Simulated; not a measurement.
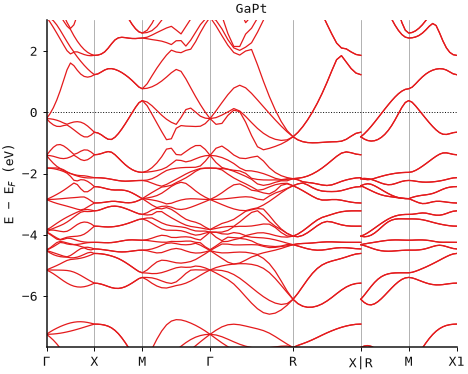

Band structure of GaPt, space group P2_13 (No. 198), 8 atoms in the cell. DFT PBEsol, scalar-relativistic, plane waves, PAW, no spin polarisation, 8×8×8 k mesh, Gaussian smearing of 0.1 eV. Energies are counted from the Fermi level.

A metal: 4 bands cross the Fermi level along this path. Bands cross the Fermi level on every line of the path. At M the nearest levels lie 1.96 eV below and 0.38 eV above the Fermi level.

The cell is at −7 GPa in this functional. Spin-orbit coupling is left out, which matters for Pt.

Timing: the PBEsol single point behind this took 9.2 min on one thread of Intel Xeon at 2.5 GHz (Skylake/Cascade Lake). Shared host; development build.
